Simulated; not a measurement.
YSe

```
Y Se
1.0
     5.58811    0.00000    0.00000
     0.00000    5.58811    0.00000
     0.00000    0.00000    5.58811
Y Se
4 4
Direct
  0.00000 0.00000 0.00000
  0.50000 0.50000 0.00000
  0.50000 0.00000 0.50000
  0.00000 0.50000 0.50000
  0.50000 0.00000 0.00000
  0.00000 0.50000 0.00000
  0.00000 0.00000 0.50000
  0.50000 0.50000 0.50000
```

Space group Fm-3m; computed pressure about 3 GPa in this cell; computed without spin polarisation.

Computed with DFT LDA, scalar-relativistic, plane waves, PAW.

Core electrons are frozen (PAW), and the valence fields are smoothed inside the atomic spheres.

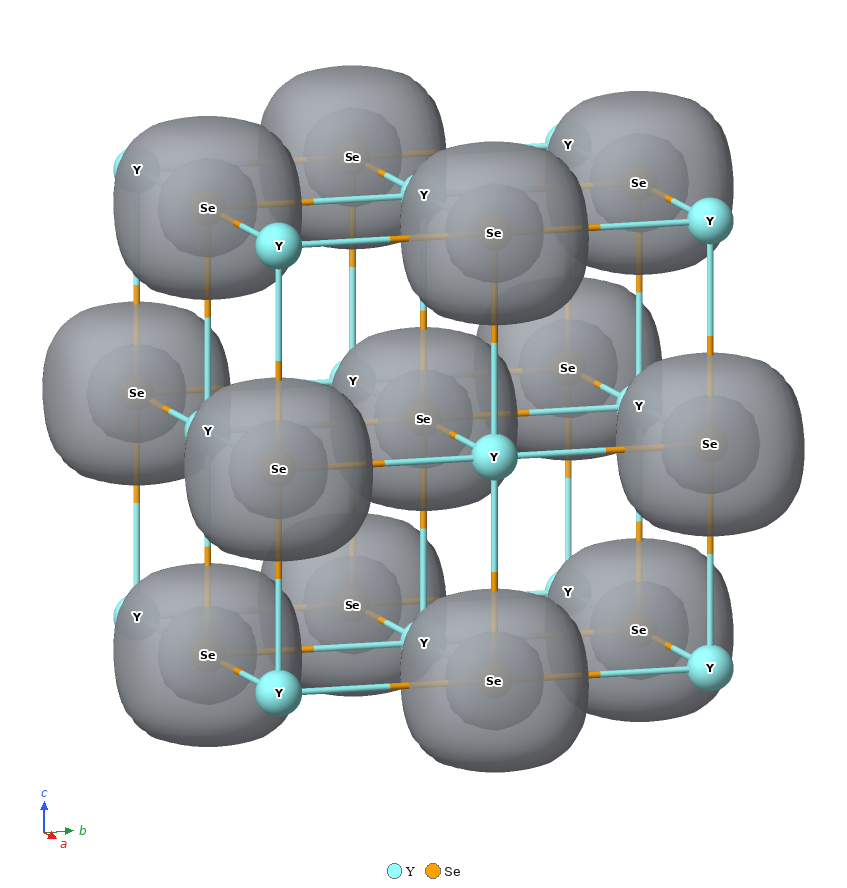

Figure 1. Isosurface of the ELF at 0.7 (grey), seen at an oblique angle. Only the valence region is drawn (cores and ρ < 0.01 e/Å³ removed). Sticks mark near contacts.

Describe the localisation domains.

Answer. The ELF exceeds this value in four regions wrapped around Se (the valence shell of each), counted in one cell of 8 atoms. Regions shared between cells count once. Along the contacts the grid gives the following. Y–Se (2.79 Å): the ELF is about 0.25 at the midpoint (no localised pair shows between them).

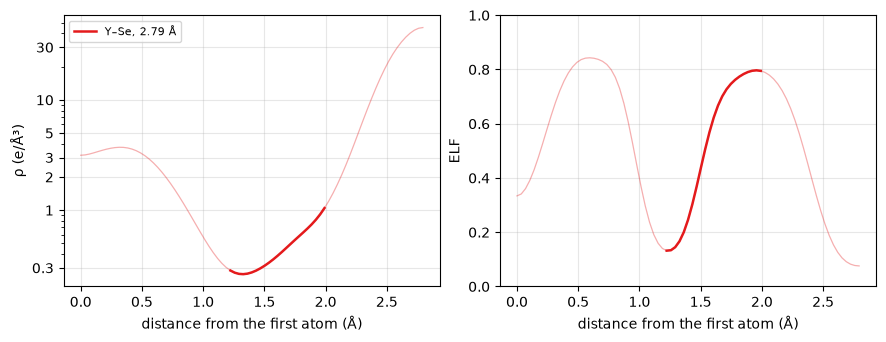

Figure 2. Valence charge density (pseudo) and ELF along straight lines between neighbouring atoms. Thin, pale parts lie inside the atomic spheres.

What can be read from the curves?

Answer. Y–Se (2.79 Å): the density is about 0.27 e/Å³ at the midpoint; the ELF is about 0.25 at the midpoint (no localised pair shows between them).

Does the calculation give a band gap?

Answer. It is metallic or semimetallic at this level of theory: no gap opens.

Cost: the LDA cell relaxation behind this (2 atoms in its input) took 34 s on one thread of Arm Neoverse N1, with a peak memory of 0.37 GiB. Launch command: `dft run input.yaml --threads 1 --pin off --max-ram 3072MiB --backend cpu --events-out ev --progress --plain --runs-dir out`. The host was shared, and the program was a development build.
